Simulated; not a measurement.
Start from this file.

```
In Ga P
1.0
     3.84811    0.00000    0.00000
    -1.92405    3.33256    0.00000
     0.00000    0.00000   19.02137
In Ga P
3 3 6
Cartesian
  0.0000 2.2217 3.1411
  0.0000 0.0000 9.4816
  1.9241 1.1109 15.8220
  0.0000 0.0000 0.0093
  1.9241 1.1109 6.3498
  0.0000 2.2217 12.6903
  1.9241 1.1109 4.0825
  0.0000 2.2217 0.6927
  0.0000 2.2217 10.4229
  0.0000 0.0000 7.0331
  0.0000 0.0000 16.7634
  1.9241 1.1109 13.3736
```

### What does this file describe?

The formula is InGaP₂. It belongs to space group R3m (No. 160) and has a rhombohedral (trigonal R) lattice. With Z = 3, the cell contains 3 In, 3 Ga, 6 P. The polyhedra are GaP4 tetrahedra and InP4 tetrahedra; they share corners. Each In atom has four P in a tetrahedral arrangement at 2.41 to 2.45 Å around it. Around each Ga lie four P in a tetrahedral arrangement at 2.27 to 2.32 Å. P takes two kinds of site: 3a with three In and one Ga in a distorted tetrahedral arrangement (2.41 Å to In, 2.27 Å to Ga); 3a with three Ga and one In in a tetrahedral arrangement (2.32 Å to Ga, 2.45 Å to In). The bonds build a three-dimensional framework.

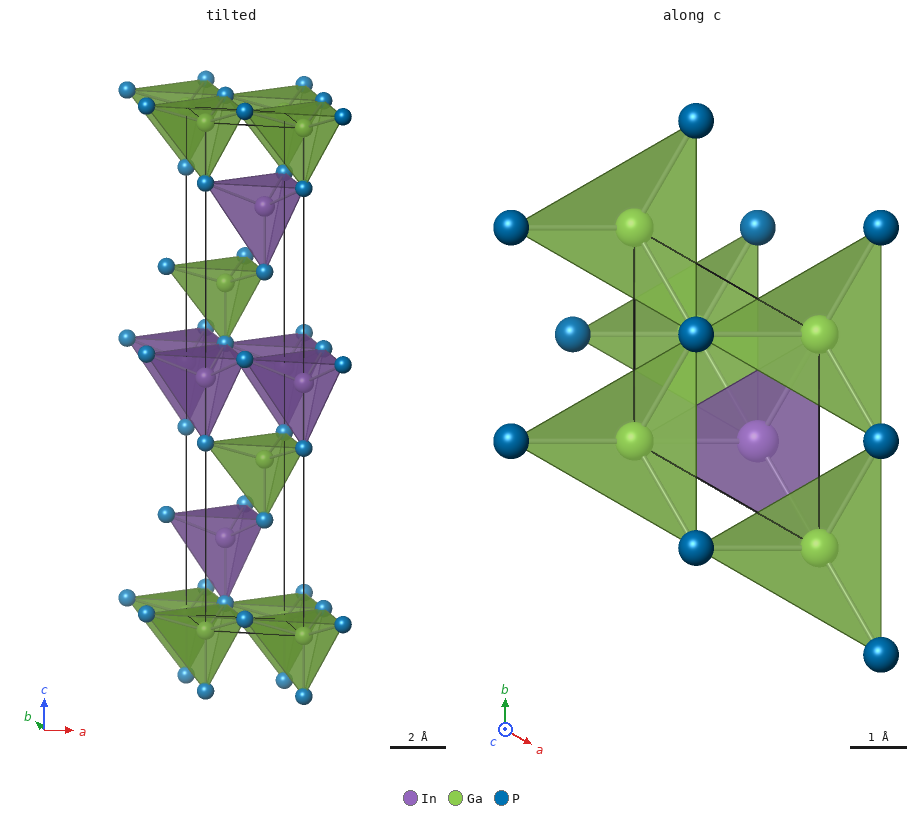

Polyhedral drawing of the structure, looking slightly off an axis and along the c axis. Atoms at the boundary of the conventional unit cell (the box) are drawn once for each face, edge or corner they touch. Some neighbours outside the box are added.

Its origin is a structure listed in the Materials Project. It was relaxed with DFT LDA, scalar-relativistic, plane waves, PAW under a constraint or pressure on the cell, so some stress remains.

At this level of theory the run's own cell isn't at rest (compressed, at 8 GPa), so its distances can differ from those at equilibrium, the more so the softer the solid.

The LDA cell relaxation behind this (4 atoms in its input) took 36 s of wall time on 2 threads of AMD EPYC 9R45 (Zen 5), with a peak memory of 0.67 GiB. The command was `dft run input.yaml --threads 2 --pin off --max-ram 6144MiB --backend cpu --events-out ev --progress --plain --runs-dir out`. The host was shared with other jobs. The program was a development build.
